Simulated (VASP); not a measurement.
# P2W: vacancies and antisites compared, part 4 of 7

Wanted: a map of the native defects of P2W, all in one supercell and at one level. The start is a cell from a database of measured crystal structures.

VASP 6.6.1, plane waves and PAW; the level of theory is named at each step.

So far. Step 5 (Reference W): The run ended after 4 ionic steps, 0.005 eV below its first step, once forces and stress met EDIFFG = -0.02. Step 5 (Reference W): Energy at zero smearing: -13.87917 eV.

## Step 6: Relaxing the defect, 35 atoms, defect W vacancy

This step: PBEsol; plane waves and PAW (W, P) (VASP 6.6.1).

System of this step: P24W11. The cell holds 35 atoms: 11 W and 24 P. Its edges and angles: a = 7.607 Å, b = 7.607 Å, c = 9.459 Å, α = 78.0°, β = 78.0°, γ = 94.0°. It derives from P2W. Nearest the centre at fractional (0.657, 0.843, 0.083): P26 at 2.47 Å, P29 at 2.47 Å, P12 at 2.48 Å, P35 at 2.48 Å, P32 at 2.48 Å, P23 at 2.49 Å, P20 at 2.49 Å, W1 at 3.15 Å.

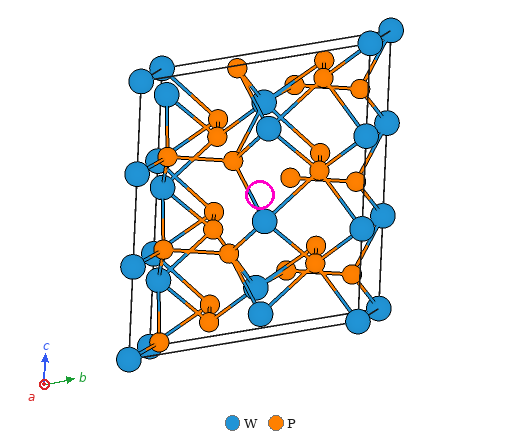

The cell of this step (tungsten blue, phosphorus orange). A ring marks the centre wherever it is empty. Bonds to atoms that aren't drawn are left out. Some periodic images of atoms are drawn too.

The host is treated as a metal, since its gap is under 0.3 eV or closed. The atoms relax at the host's fixed cell.

INCAR

```
SYSTEM = P24W11
PREC = Normal
ENCUT = 300
EDIFF = 1E-05
NELM = 120
ISMEAR = 1
SIGMA = 0.2
LREAL = Auto
ALGO = Fast
GGA = PS
LORBIT = 11
LWAVE = .FALSE.
LCHARG = .TRUE.
KPAR = 4
NCORE = 2
IBRION = 2
NSW = 50
ISIF = 2
EDIFFG = -0.03
POTIM = 0.4
MAXMIX = 40
ISYM = 2
```

POSCAR

```
P24W11
1.0
    1.5765670832      5.5614396217      4.9446557698
    1.5765670832     -5.5614396217      4.9446557698
    9.4594024992      0.0000000000      0.0000000000
W P
11 24
Direct
    0.6574061900      0.8430688400      0.4165874900
    0.1574061900      0.3430688400      0.2499208300
    0.6574061900      0.8430688400      0.7499208300
    0.1574061900      0.3430688400      0.5832541600
    0.1574061900      0.3430688400      0.9165874900
    0.5930688400      0.4074061900      0.1665874900
    0.5930688400      0.4074061900      0.4999208300
    0.0930688400      0.9074061900      0.3332541600
    0.5930688400      0.4074061900      0.8332541600
    0.0930688400      0.9074061900      0.6665874900
    0.0930688400      0.9074061900      0.9999208300
    0.3529419200      0.9464204000      0.1167729500
    0.3529419200      0.9464204000      0.4501062800
    0.8529419200      0.4464204000      0.2834396100
    0.3529419200      0.9464204000      0.7834396100
    0.8529419200      0.4464204000      0.6167729500
    0.8529419200      0.4464204000      0.9501062800
    0.1964204000      0.6029419200      0.0334396100
    0.1964204000      0.6029419200      0.3667729500
    0.6964204000      0.1029419200      0.2001062800
    0.1964204000      0.6029419200      0.7001062800
    0.6964204000      0.1029419200      0.5334396100
    0.6964204000      0.1029419200      0.8667729500
    0.3789243200      0.2382383200      0.0638062300
    0.3789243200      0.2382383200      0.3971395600
    0.8789243200      0.7382383200      0.2304728900
    0.3789243200      0.2382383200      0.7304728900
    0.8789243200      0.7382383200      0.5638062300
    0.8789243200      0.7382383200      0.8971395600
    0.9882383200      0.1289243200      0.1471395600
    0.9882383200      0.1289243200      0.4804728900
    0.4882383200      0.6289243200      0.3138062300
    0.9882383200      0.1289243200      0.8138062300
    0.4882383200      0.6289243200      0.6471395600
    0.4882383200      0.6289243200      0.9804728900
```

KPOINTS

```
Automatic mesh
0
Gamma
3 3 3
0 0 0
```

The projector-augmented-wave data sets are W and P (PBE family, release 64).

Command:

```sh
> mpirun -np 8 vasp_std
```

Log:

```text
[banner, memory and clock lines left out]
running    8 mpi-ranks, on    1 nodes
 distrk:  each k-point on    2 cores,    4 groups
 distr:  one band on    2 cores,    1 groups

 POSCAR found type information on POSCAR W P
 POSCAR found :  2 types and      35 ions
 [... a notice as in an earlier step ...]

 LDA part: xc-table for (Slater+PW92), standard interpolation
 POSCAR, INCAR and KPOINTS ok, starting setup
 FFT: planning ... GRIDC
 FFT: planning ... GRID_SOFT
 FFT: planning ... GRID
 WAVECAR not read
 entering main loop
       N       E                     dE             d eps       ncg     rms          rms(c)
DAV:   1     0.483704847376E+03    0.48370E+03   -0.58486E+04  3108   0.956E+02
DAV:   2    -0.257040557120E+03   -0.74075E+03   -0.71405E+03  3961   0.225E+02
DAV:   3    -0.313353462553E+03   -0.56313E+02   -0.54888E+02  3992   0.616E+01
DAV:   4    -0.315271278718E+03   -0.19178E+01   -0.18923E+01  3856   0.119E+01
DAV:   5    -0.315346458793E+03   -0.75180E-01   -0.74797E-01  4080   0.216E+00    0.941E+01
RMM:   6    -0.305662638519E+03    0.96838E+01   -0.44306E+01  3532   0.128E+01    0.386E+01
RMM:   7    -0.304470476576E+03    0.11922E+01   -0.85212E+00  3196   0.715E+00    0.177E+01
RMM:   8    -0.304531351597E+03   -0.60875E-01   -0.30558E+00  3536   0.369E+00    0.183E+00
RMM:   9    -0.304470604911E+03    0.60747E-01   -0.41049E-01  3179   0.178E+00    0.260E+00
RMM:  10    -0.304470122448E+03    0.48246E-03   -0.16044E-01  3280   0.875E-01    0.134E+00
RMM:  11    -0.304470583481E+03   -0.46103E-03   -0.36204E-02  3507   0.442E-01    0.521E-01
RMM:  12    -0.304470859384E+03   -0.27590E-03   -0.11041E-02  3616   0.201E-01    0.133E-01
RMM:  13    -0.304470700428E+03    0.15896E-03   -0.30029E-03  3305   0.118E-01    0.967E-02
RMM:  14    -0.304470737733E+03   -0.37305E-04   -0.94655E-04  3874   0.651E-02    0.462E-02
RMM:  15    -0.304470736379E+03    0.13541E-05   -0.15123E-04  3400   0.242E-02    0.285E-02
RMM:  16    -0.304470735837E+03    0.54210E-06   -0.24225E-05  1906   0.116E-02
   1 F= -.30447074E+03 E0= -.30446791E+03  d E =-.304471E+03
 curvature:   0.00 expect dE= 0.000E+00 dE for cont linesearch  0.000E+00
 trial: gam= 0.00000 g(F)=  0.250E+00 g(S)=  0.000E+00 ort = 0.000E+00 (trialstep = 0.100E+01)
 search vector abs. value=  0.250E+00
 bond charge predicted
       N       E                     dE             d eps       ncg     rms          rms(c)
DAV:   1    -0.304612520585E+03   -0.14178E+00   -0.11006E+01  3352   0.799E+00    0.158E+00
RMM:   2    -0.304636062271E+03   -0.23542E-01   -0.33305E-01  3111   0.169E+00    0.827E-01
RMM:   3    -0.304642974530E+03   -0.69123E-02   -0.90485E-02  3580   0.685E-01    0.590E-01
RMM:   4    -0.304642573490E+03    0.40104E-03   -0.12964E-02  3450   0.275E-01    0.333E-01
RMM:   5    -0.304642468671E+03    0.10482E-03   -0.38584E-03  3390   0.143E-01    0.188E-01
RMM:   6    -0.304642536962E+03   -0.68291E-04   -0.12778E-03  3762   0.757E-02    0.904E-02
RMM:   7    -0.304642529614E+03    0.73482E-05   -0.30127E-04  3437   0.360E-02    0.597E-02
RMM:   8    -0.304642533704E+03   -0.40903E-05   -0.10397E-04  3143   0.210E-02    0.345E-02
RMM:   9    -0.304642534427E+03   -0.72296E-06   -0.16416E-05  1828   0.945E-03
   2 F= -.30464253E+03 E0= -.30464147E+03  d E =-.171799E+00
[... from here on, the cycles between the ionic steps are left out ...]
   3 F= -.30466971E+03 E0= -.30466974E+03  d E =-.198976E+00
   4 F= -.30476211E+03 E0= -.30476299E+03  d E =-.924006E-01
   5 F= -.30480306E+03 E0= -.30480466E+03  d E =-.133346E+00
   6 F= -.30483488E+03 E0= -.30483661E+03  d E =-.318206E-01
   7 F= -.30483495E+03 E0= -.30483669E+03  d E =-.318918E-01
   8 F= -.30484991E+03 E0= -.30485179E+03  d E =-.149622E-01
   9 F= -.30485278E+03 E0= -.30485475E+03  d E =-.178335E-01
  10 F= -.30486293E+03 E0= -.30486520E+03  d E =-.101418E-01
  11 F= -.30486327E+03 E0= -.30486560E+03  d E =-.104824E-01
  12 F= -.30486843E+03 E0= -.30487086E+03  d E =-.516613E-02
  13 F= -.30486893E+03 E0= -.30487139E+03  d E =-.566677E-02
  14 F= -.30487089E+03 E0= -.30487327E+03  d E =-.195602E-02
  15 F= -.30487089E+03 E0= -.30487326E+03  d E =-.195419E-02
 curvature:  -1.50 expect dE=-0.103E-02 dE for cont linesearch -0.592E-06
 trial: gam= 0.38763 g(F)=  0.692E-03 g(S)=  0.000E+00 ort = 0.384E-04 (trialstep = 0.175E+01)
 search vector abs. value=  0.128E-02
 bond charge predicted
       N       E                     dE             d eps       ncg     rms          rms(c)
DAV:   1    -0.304871108664E+03   -0.22073E-03   -0.11562E-01  3227   0.815E-01    0.154E-01
RMM:   2    -0.304871458426E+03   -0.34976E-03   -0.44083E-03  3108   0.198E-01    0.946E-02
RMM:   3    -0.304871538106E+03   -0.79679E-04   -0.10203E-03  3466   0.801E-02    0.714E-02
RMM:   4    -0.304871551836E+03   -0.13731E-04   -0.18134E-04  3594   0.328E-02    0.670E-02
RMM:   5    -0.304871547371E+03    0.44653E-05   -0.30618E-05  1998   0.143E-02
  16 F= -.30487155E+03 E0= -.30487391E+03  d E =-.660341E-03
 trial-energy change:   -0.000660  1 .order   -0.000647   -0.001239   -0.000055
 step:   1.8358(harm=  1.8358)  dis= 0.00412  next Energy=  -304.871536 (dE=-0.648E-03)
 reached required accuracy - stopping structural energy minimisation
```

Wall time 4.7 min (8 MPI ranks of Intel Xeon Platinum 8488C (Sapphire Rapids), shared host); peak memory 2.4 GiB.

From OUTCAR (step 6):

```text
   k-points           NKPTS =     14   k-points in BZ     NKDIM =     14   number of bands    NBANDS=    111

   NELECT =     186.0000    total number of electrons

 E-fermi :   8.7797

 k-point     1 :       0.0000    0.0000    0.0000
  band No.  band energies     occupation
    ...
     89       7.9291      2.00000
     90       8.0514      2.00000
     91       8.1290      2.00004
     92       8.5031      2.06474
     93       8.6098      2.00337
     94       9.1565     -0.02283
     95       9.2453     -0.00482
     96       9.3397     -0.00055
     97       9.9975     -0.00000
     98      10.1128     -0.00000
    ...

  Total      -13.3840875     -1.7727195     -5.0640966      0.0050348      1.5611860     -0.2011659
  in kB      -41.2175677     -5.4592578    -15.5953662      0.0155051      4.8078205     -0.6195096
  external PRESSURE =     -20.7573972 kB  Pullay stress =       0.0000000 kB

 POSITION                                       TOTAL-FORCE (eV/Angst)
 -----------------------------------------------------------------------------------
      6.27877     -1.01334      7.42122        -0.002476      0.002971      0.000334
      3.13222     -1.04538      2.43639        -0.003736      0.000251     -0.006755
      9.47739     -1.01632      7.42893        -0.000454      0.008906     -0.003565
      6.31758     -1.04497      2.45186         0.011501     -0.004445     -0.009049
      9.47055     -1.04087      2.49413         0.000083     -0.002174      0.013895
      3.14080      1.03078      4.88059         0.000620      0.004134      0.015704
      6.30489      1.00629      4.94277        -0.003381     -0.006025     -0.001740
      4.72846     -4.54064      4.93624         0.001708     -0.007204     -0.017376
      9.47182      1.01977      4.93801         0.000650     -0.009386      0.012010
      7.87933     -4.54279      4.94670         0.000787     -0.001749     -0.012927
     11.03377     -4.50740      4.96975        -0.008880     -0.003368     -0.001170
      3.17630     -3.22541      6.38115        -0.006090     -0.006309     -0.005098
      6.29219     -3.28925      6.41520         0.000488      0.001932     -0.003336
      4.68791      2.22512      6.41495        -0.006919     -0.000991     -0.002109
      9.45418     -3.29274      6.44597         0.007385      0.005724     -0.002158
      7.89766      2.25687      6.39918         0.002582     -0.001705     -0.005331
     11.06794      2.21061      6.44784         0.004493      0.007525     -0.002353
      1.58626     -2.21262      4.01080         0.000061     -0.001905     -0.015157
      4.72064     -2.21872      3.98347         0.001673     -0.006080     -0.007134
      2.96426      3.29284      3.90068        -0.005453     -0.008197     -0.000487
      7.88281     -2.26836      3.96074        -0.003414     -0.006733      0.003198
      6.29628      3.27794      3.94881         0.003454      0.006167      0.014106
      9.66168      3.27835      3.90038         0.004636     -0.003443      0.015643
      1.57489      0.79315      2.97469        -0.003143      0.020840     -0.001936
[...]
-----------------------------------------------------------------------------------
    total drift:                               -0.019121      0.001591      0.003786

  FREE ENERGIE OF THE ION-ELECTRON SYSTEM (eV)
  ---------------------------------------------------
  free  energy   TOTEN  =      -304.8715473710 eV

  energy  without entropy=     -304.8786262234  energy(sigma->0) =     -304.87390699

[... 5 parts as in an earlier step ...]

[... 12 further parts left out ...]
```

The steps of the relaxation:

```csv
step,energy less that of the first step (eV),largest force (eV/Å)
1,0.0000,1.0185
2,-0.1718,0.4692
3,-0.1990,0.4979
4,-0.2914,0.3369
5,-0.3323,0.3181
6,-0.3641,0.2362
7,-0.3642,0.2305
8,-0.3792,0.1893
9,-0.3820,0.1717
10,-0.3922,0.1089
11,-0.3925,0.0991
12,-0.3977,0.0714
13,-0.3982,0.0755
14,-0.4002,0.0434
15,-0.4002,0.0433
16,-0.4008,0.0212
```

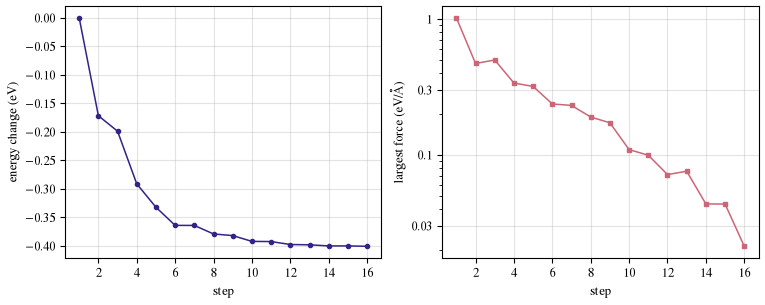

Energy and largest force along the relaxation.

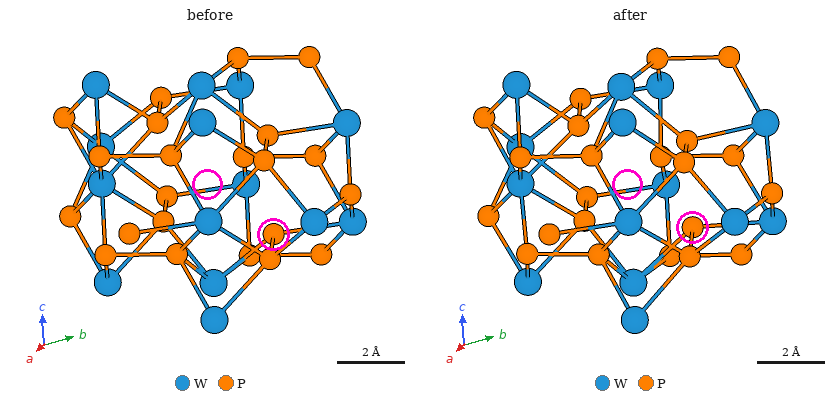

Before and after: the atoms that start within 5 Å of the centre. P23, which moves most, is ringed if it is among them. A ring with no atom in it marks the empty centre.

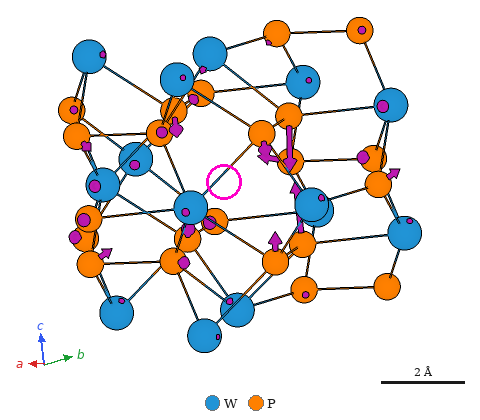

Displacements in the relaxation near the centre, exaggerated; the longest in the cell stands for 0.21 Å. A ring marks the centre wherever it is empty.

The atoms that moved most (Å):

```csv
atom,dx,dy,dz,length
P23,0.202,-0.022,-0.052,0.210
P20,-0.189,-0.008,-0.052,0.196
P35,0.060,0.038,0.101,0.124
P32,-0.062,0.037,0.082,0.109
P12,0.023,0.075,-0.044,0.090
P30,-0.072,-0.022,-0.032,0.082
P33,0.074,-0.022,-0.030,0.082
P24,-0.002,0.011,-0.077,0.078
```

Final coordinates:

```xyz
35
Lattice="1.5766 5.5614 4.9447 1.5766 -5.5614 4.9447 9.4594 0.0000 0.0000" Properties=species:S:1:pos:R:3 pbc="T T T"
W     6.2788   -1.0133    7.4212
W     3.1322   -1.0454    2.4364
W     9.4774   -1.0163    7.4289
W     6.3176   -1.0450    2.4519
W     9.4705   -1.0409    2.4941
W     3.1408    1.0308    4.8806
W     6.3049    1.0063    4.9428
W     4.7285   -4.5406    4.9362
W     9.4718    1.0198    4.9380
W     7.8793   -4.5428    4.9467
W    11.0338   -4.5074    4.9697
P     3.1763   -3.2254    6.3812
P     6.2922   -3.2893    6.4152
P     4.6879    2.2251    6.4149
P     9.4542   -3.2927    6.4460
P     7.8977    2.2569    6.3992
P    11.0679    2.2106    6.4478
P     1.5863   -2.2126    4.0108
P     4.7206   -2.2187    3.9835
P     2.9643    3.2928    3.9007
P     7.8828   -2.2684    3.9607
P     6.2963    3.2779    3.9488
P     9.6617    3.2784    3.9004
P     1.5749    0.7932    2.9747
P     4.7252    0.7666    3.0280
P     4.7411    0.7980    8.0488
P     7.8859    0.7792    3.0574
P     7.8783    0.8065    7.9956
P    11.0355    0.7696    8.0642
P     3.0807    4.7568    5.4916
P     6.2984    4.7464    5.5166
P     4.6677   -0.7457    5.6062
P     9.5329    4.7571    5.4942
P     7.8922   -0.7910    5.5390
P    11.0955   -0.7439    5.6252
```

Numbers from this step:

```yaml
electronic_cycles: 116
electrons: 186
free_energy_toten: -304.8715 eV
energy_at_zero_smearing: -304.8739 eV
fermi_energy: 8.780 eV
```

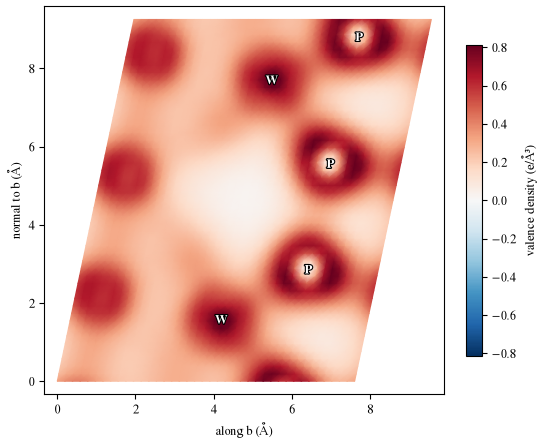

Valence density in the bc plane at fractional x = 0.657, through the centre, with atoms of W and P within 0.45 Å of it. It is the smooth field of the valence electrons, not physical close to the nuclei.

The run ended after 16 ionic steps, 0.401 eV below its first step, once the forces on the free atoms met EDIFFG = -0.03.

The 7 first neighbours (P) lie 2.48 Å from the site in the perfect crystal and 2.41 Å on average after the relaxation (-2.9 %, spread from 2.34 to 2.50 Å).

## Step 7: This defect's formation energies, 35 atoms, defect vacancy, element W

This step: point defect, PBEsol; plane waves and PAW (VASP 6.6.1).

No new run; the numbers come from the runs before.

Numbers from this step:

| Quantity | Value |
| --- | --- |
| formation energy of the neutral defect | 3.121 eV |
| host formation enthalpy | -0.4759 eV/atom |

Formation energy:

```csv
formation energy (eV),largest move (Å)
3.121,0.2101
```

The formation energy is the energy of the relaxed defect cell less that of the perfect cell, with each removed atom booked to its reference and each added atom taken from it.

References, in eV an atom: P -5.758 (crystal Cmce) and W -13.879 (crystal Im-3m). They were run at the supercell's cutoff and functional, without U, and count each element from its own phase.

[end of part 4 of 7]

[Lines on the potential files, build, host, timing and source positions are cut from VASP's logs without a mark.]

[Logs are printed without paths, hosts, clocks, repeated set-up lines and the standing remarks that a program may print on its own settings, such as how far it seeks lower states.]

[Hosts, paths, dates, database ids (printed as entryN), source tags and the programs' standing remarks are cut or masked in the printed files.]

[Runs that stopped without an error message from VASP are left out.]

[In band tables of VASP the shares of atoms and orbitals are scaled to a sum of 1 inside the atoms' spheres.]
